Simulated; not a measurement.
# MgRh(100): what the surface adds to the bands

A slab of MgRh (space group Pm3̄m) with (100) faces that both end in Mg, which leaves the slab with another make-up than the crystal, 9 atomic planes thick (a = 3.099 Å in the plane). The left map weighs each state by its share in the outer layers of one face and the vacuum above them, the right one by its share in a slice in the middle. Computed with PBEsol (a plane-wave cutoff of 420 eV and 12 × 12 × 1 k-points). Zero is the Fermi level.

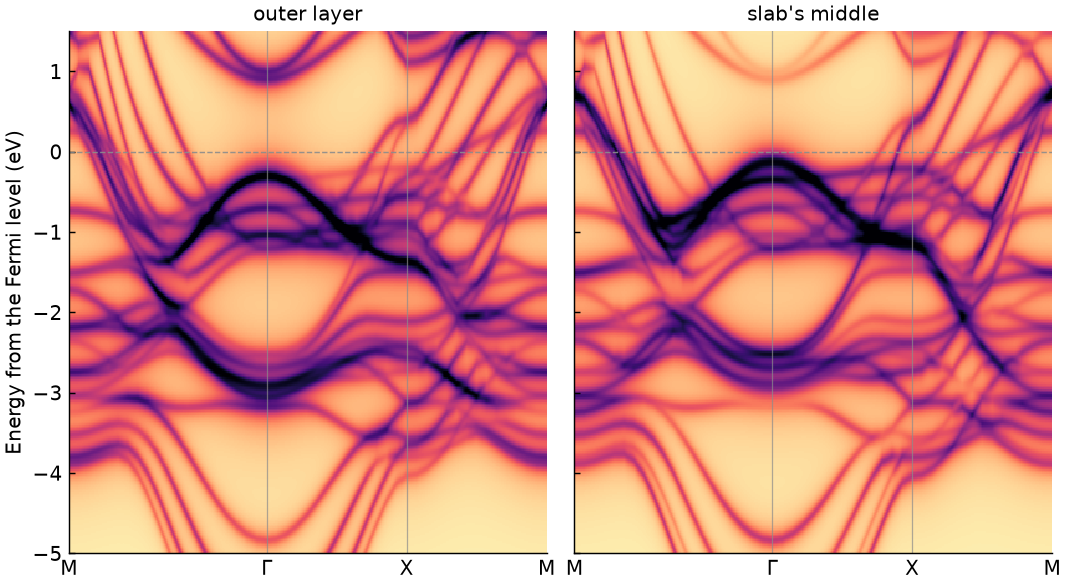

The most surface-bound level at the labelled points is the one at 0.58 eV at M, with 97 % of its weight in the two outer regions.

| point | energy (eV) | weight in the two outer regions (%) | weight in the middle region (%) |
| --- | --- | --- | --- |
| M | 0.58 | 97 | 2 |
| Γ | −0.29 | 95 | 3 |
| X | −1.35 | 94 | 3 |
| Γ | −3.06 | 91 | 5 |
| Γ | −0.29 | 92 | 7 |

That is how surface states and resonances show up in a slab. With only 9 planes, though, a film level with a node in the middle can look much the same. For comparison, half of all levels shown have more than 47 % of their weight in the outer regions and more than 38 % in the middle one. In a film of 9 planes other surface states can reach the middle too and so miss this list.

Bulk bands come out as bundles of lines, one for each standing wave across the film, where a thick crystal would show a filled area. For this picture levels are drawn 140 meV wide (full width at half height), and joined by number between the computed points, so a crossing can look like a narrow gap; dark means much weight. Each panel has its own colour scale. Whether MgRh takes this crystal structure at room conditions isn't tested here. Spin–orbit coupling is left out.

Measured cost: 11 s on 8 threads of Arm Neoverse V1, shared host (SCF, states at listed k-points and DOS, PBEsol, Mg5Rh4, 9 atoms, k-mesh 12×12×1, cutoff 420 eV).
